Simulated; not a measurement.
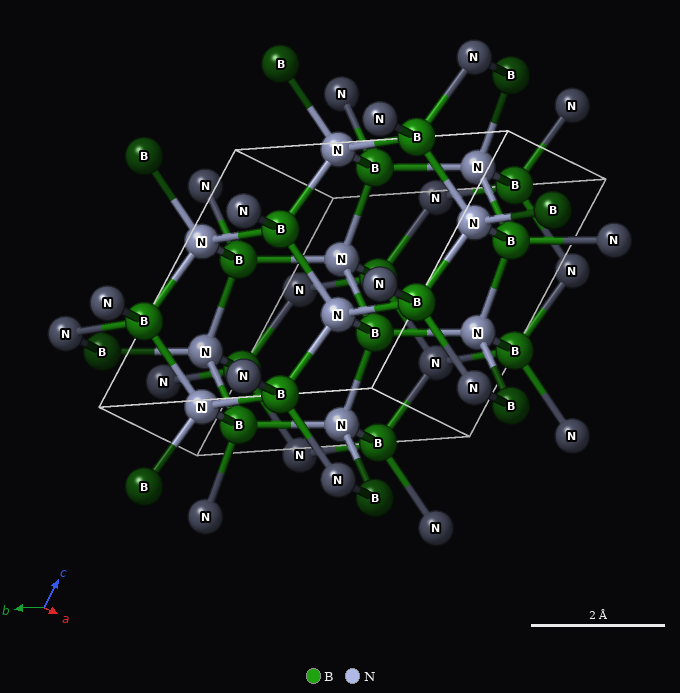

*The structure as given in the input (ball-and-stick view of the cell of the calculation, seen at an oblique angle; neighbours outside the cell are drawn fainter). An atom can appear more than once, as a periodic image.*

# Single-point calculation of BN

The run: single-point calculation of BN (P6₃mc, 12 atoms in the cell). Method and program: DFT r2SCAN, scalar-relativistic, plane waves, PAW, no spin polarisation.

The structure derives from a Materials Project entry. It belongs to a series of runs on one base structure; here: band edges sought over the zone.

Input file
```yaml
crystal:
  lattice:
    - [0.0, 0.0, -4.2075399432]
    - [-3.8161520757, -2.2032564282, 0.0]
    - [0.0, 4.4065128563, 0.0]
  atoms:
    - { symbol: B, position: [0.4972986386, 0.3333333333, 0.3333333333] }
    - { symbol: B, position: [0.4972986386, 0.6666666667, 1.0] }
    - { symbol: B, position: [0.4972986386, 1.0, 0.6666666667] }
    - { symbol: B, position: [-0.0027013614, 0.6666666667, 0.6666666667] }
    - { symbol: B, position: [-0.0027013614, 1.0, 0.3333333333] }
    - { symbol: B, position: [-0.0027013614, 0.3333333333, 1.0] }
    - { symbol: "N", position: [0.1227013614, 0.3333333333, 0.3333333333] }
    - { symbol: "N", position: [0.1227013614, 0.6666666667, 1.0] }
    - { symbol: "N", position: [0.1227013614, 1.0, 0.6666666667] }
    - { symbol: "N", position: [0.6227013614, 0.6666666667, 0.6666666667] }
    - { symbol: "N", position: [0.6227013614, 1.0, 0.3333333333] }
    - { symbol: "N", position: [0.6227013614, 0.3333333333, 1.0] }
basis:
  ecutwfc: 500
kpoints:
  mp_grid: { grid: [6, 6, 6] }
  band_path: { path: [VBM, CBM], npoints: 2 }
hamiltonian:
  xc: r2scan
scf:
  occupations: { method: gaussian, width: 0.02 }
output:
  forces: true
  stress: true
  eigenvalues: true
checkpoint:
  read: start.run
  write: ck
  compress: false
  write_wavefunctions: false
  write_every: 100000
```

Run as:
```bash
dft run input.yaml --threads 2 --pin off --max-ram 5120MiB --backend cpu --events-out ev --progress --plain --runs-dir out
```

What the program printed
```
Engine: dft, x86_64-unknown-linux-gnu
Pseudopotentials: kind: paw
Pseudopotential: B, paw, valence charge 3, recommended cutoff 500 eV (meta_gga), B.paw
Pseudopotential: N, paw, valence charge 5, recommended cutoff 500 eV (meta_gga), N.paw
Functional definition: r2SCAN
  parameter k0 = 0.174
  parameter k1 = 0.065
  parameter a1 = 4.9479
  exchange = r2scan_x(k0 = k0, k1 = k1, a1 = a1)
  correlation = r2scan_c
Crystal: 12 atoms, lattice volume = 70.754 Å³
Basis set: ecut = 500 eV, 1743 PW (Γ), exchange–correlation on 128×144×144 points (64 copies of the dense FFT grid, shifted against one another)
Bands: 36, of which v1, the nominal top of the filled ones, is band 24 counted from 1 (23 counted from 0)
Symmetry: 36 space group operations
Space group: P63mc (ITA 186), of the structure as read, at distance tolerance 4.1e-5 Å
k-points: 28 of 216 (time reversal used)
Non-local potential: B, projectors of the file, l = 0: 2, l = 1: 2, l = 2: 1
Non-local potential: N, projectors of the file, l = 0: 2, l = 1: 2, l = 2: 1
PAW form: soft (Blöchl's): semilocal exchange-correlation on the pseudo side does not see the compensation charge
PAW frozen core: B, regenerated for the run's functional (the file was generated under x = pbe(κ = 0.804, μ = 0.2195149727645171), c = pbe(β = 0.06672455060314922))
PAW frozen core: N, regenerated for the run's functional (the file was generated under x = pbe(κ = 0.804, μ = 0.2195149727645171), c = pbe(β = 0.06672455060314922))
PAW one-centre angular grid: B, 302 points (default); XC on 160 Gauss nodes
PAW one-centre angular grid: N, 302 points (default); XC on 160 Gauss nodes
Initial density: read from a saved state, or passed on in memory by an earlier SCF of this step, an earlier step, the calling program or the single point that the run made first
Initial wavefunctions: pseudopotential atomic-orbital guess
Functional: x = r2scan, c = r2scan; τ floored in thin density (d = 2e-4 eV/Å³)
iter 1 solved again at ethr=1.78e-8 eV; its pass at ethr=3.10e-3 eV (dr2=8.54e-6 eV) is discarded
SCF iter   1: F=—  HF=-3263.808552 eV  |F-HF|=—  |Δ(HF+E_count)|=         —  Δρ=1.13e-6  dr2=4.68e-10  dr2_τ=5.70e-11  ethr=1.78e-8  ⟨swp⟩=4.1  Hψ=7964  notcnv=0  defer=1
eigensolver tolerance schedule: the retry pair's looser diagonalisation over-reported the residual by 18244.66 of it (diagonalisation noise at 0.12 of the residual, at the tolerance the schedule requests for it); recorded, not acted on — ethr = c·dr2/N_el stays at c = 1.0e-1
preconditioner: auto → Resta (q_TF=auto, 2.557 Å⁻¹)  ε∞=3.7  [insulator: Δε(μ)=5.753 eV  Ē_g=18.749 eV  σ=0.020 eV  W_gap=1.00  n_scr=20 (ndim 8)  ℏωp=30.6 eV  f_vac=0.000  D(μ)=0.00/eV (n_scr^D=0)  ε∞_Penn≈3.7]
SCF iter   2: F=-3263.808553 eV  HF=-3263.808553 eV  |F-HF|=9.41e-11  |Δ(HF+E_count)|=   3.63e-7  Δρ=7.11e-7  dr2=1.35e-10  dr2_τ=2.38e-11  ethr=1.00e-12  ⟨swp⟩=8.2  Hψ=3664  notcnv=0
SCF 1 converged in 2 iterations: F = -3263.808553 eV  dr2 = 1.35e-10
  greatest PAW one-centre occupation: 0.797 electrons in one spin orbital (limit 2), on the N atom at site 8 (counted from 0), in its partial waves of l = 0
NSCF: frozen V_eff on 28 k-points
NSCF: frozen V_eff on 28 k-points
NSCF: frozen V_eff on 17 k-points
NSCF: frozen V_eff on 3 k-points
NSCF: frozen V_eff on 3 k-points
NSCF: frozen V_eff on 3 k-points
NSCF: frozen V_eff on 3 k-points
NSCF: frozen V_eff on 3 k-points
NSCF: frozen V_eff on 3 k-points
SCF converged after 2 iterations
Free energy (F): -3263.808553 eV
Harris-Foulkes:  -3263.808553 eV  (|F-HF|=9.41e-11)
Internal energy: -3263.808553 eV  (E = F + TS)
E sigma→0 (E₀):  -3263.808553 eV
Fermi energy:    14.073775 eV
--- Per-component energies (eV) ---
  E_band       = 132.652077
  E_kinetic    = 1116.586172
  E_local      = -1055.995723  (includes V_loc(G=0)·N_el)
  E_nonlocal   = 335.327993
  E_hartree    = 300.271217
  E_xc         = -554.119625
  E_vxc        = -766.939850  (∫ρ·V_xc dr)
  E_paw        = -1256.823702  (= ΣΔE_a)
  E_vpaw       = -138.870336  (= ΣTr[D̂ρ^β])
  E_aug_tail   = 0.000121  (compensation charges beyond the density's cutoff)
  E_vtau       = 42.001320  (kinetic-family band-sum trace: ∫τ·v_τ [+ j·A + Jᵃ·Aᵃ] dr)
  E_ewald      = -2148.766965
  E_core_change = -0.288040  (= ΣΔE_core)
  E_smearing   = -0.000000  (= −TS)
  E_closure    = 0.000000  (closes the sum)
  Σ components = -3263.808553   (vs F -3263.808553, Δ=0.00e0)
--- Forces (eV/Å), atoms counted from 1 ---
  atom   1  B      0.00000000    -0.00000000    -0.00023533
  atom   2  B     -0.00000000     0.00000000    -0.00023533
  atom   3  B      0.00000000    -0.00000000    -0.00023533
  atom   4  B      0.00000000     0.00000000    -0.00023533
  atom   5  B     -0.00000000     0.00000000    -0.00023533
  atom   6  B      0.00000000    -0.00000000    -0.00023533
  atom   7  N      0.00000000    -0.00000000     0.00024948
  atom   8  N      0.00000000    -0.00000000     0.00024948
  atom   9  N      0.00000000    -0.00000000     0.00024948
  atom  10  N     -0.00000000     0.00000000     0.00024948
  atom  11  N     -0.00000000     0.00000000     0.00024948
  atom  12  N     -0.00000000     0.00000000     0.00024948
  max |Σ_I F_I| component: 8.49e-5 eV/Å
--- Stress (GPa, compression-positive) ---
       -0.054622      -0.000000       0.000000
        0.000000      -0.054622      -0.000000
       -0.000000      -0.000000       0.047950
  P = ⅓ Tr σ = -0.0204 GPa (-0.204 kbar)
--- Band table (eV; the first three rows and the last of 28) ---
  k-point 0: bands = ["-10.2908", "-6.0527", "-4.8721", "-4.8721", "-4.8721", "-4.8721", "-0.1251", "1.6684", "1.6684", "3.6492", "3.6492", "3.6492", "3.6492", "5.5618", "5.5618", "5.5716", "5.5716", "5.5716", "5.5716", "8.9898", "8.9898", "10.9274", "11.1973", "11.1973", "16.9502", "16.9502", "20.3119", "20.3119", "20.5375", "21.3991", "22.7179", "24.0015", "24.0015", "25.6591", "25.6591", "25.6591"]
  k-point 1: bands = ["-10.0822", "-5.8940", "-5.8575", "-5.4989", "-4.5850", "-4.3521", "0.0824", "1.6920", "2.1165", "2.9523", "3.6031", "3.8216", "4.3263", "4.5744", "4.7104", "6.2140", "6.2918", "6.6590", "6.6998", "8.0809", "8.5576", "10.4446", "10.7238", "10.9514", "17.4861", "17.5221", "20.0767", "20.5964", "20.8826", "22.1154", "22.9791", "23.3958", "24.0536", "24.1310", "24.5648", "24.5921"]
  k-point 2: bands = ["-9.4660", "-7.2041", "-5.9506", "-5.4488", "-4.6803", "-4.3384", "0.6937", "1.4299", "2.8958", "3.1093", "3.2013", "3.4435", "4.1745", "5.1964", "5.8924", "6.1834", "6.5982", "7.2109", "7.5601", "7.9670", "8.2227", "8.9380", "10.1278", "10.1487", "18.8202", "18.9391", "19.8641", "20.1623", "20.8219", "21.4902", "22.2688", "23.0257", "23.2762", "23.3568", "24.3099", "24.3419"]
  k-point 27: bands = ["-6.6214", "-6.6214", "-6.6214", "-6.6214", "-6.6214", "-6.6214", "2.9377", "2.9377", "2.9377", "2.9377", "2.9377", "2.9377", "7.0642", "7.0642", "7.0642", "7.0642", "7.0642", "7.0642", "7.8191", "7.8191", "7.8191", "7.8191", "7.8191", "7.8191", "19.0658", "19.0658", "19.0658", "19.0658", "19.0658", "19.0658", "22.8412", "22.8412", "22.8412", "22.8412", "22.8412", "22.8412"]
```

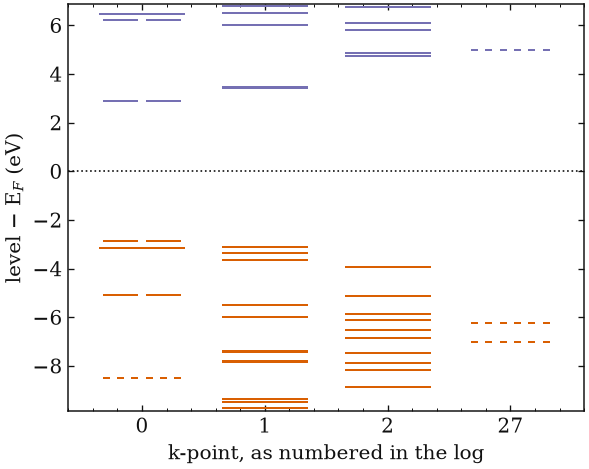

*Kohn–Sham levels near the Fermi level (dotted) at the few k-points that the log prints; levels within 0.02 eV of each other stand side by side.*

Among these points the highest filled and lowest empty levels are 5.75 eV apart, which is the gap on the mesh.

Summary

- outcome: converged
- space group (tolerance 0.01 Å): P6₃mc (186)
- electrons treated: 48
- free energy: −3263.8086 eV
- Fermi energy: 14.074 eV
- gap on the k-point mesh: 5.75 eV
- gap on the band path: 5.75 eV
- pressure: −0.02 GPa
- largest force (length of the vector): under 0.001 eV/Å
- hardware: 2 threads of Oxide Virtual Turin-like (Zen 5), 32 GiB of memory available, shared host
- wall time: 12 s (CPU time 22 s)
- peak memory: 0.53 GiB
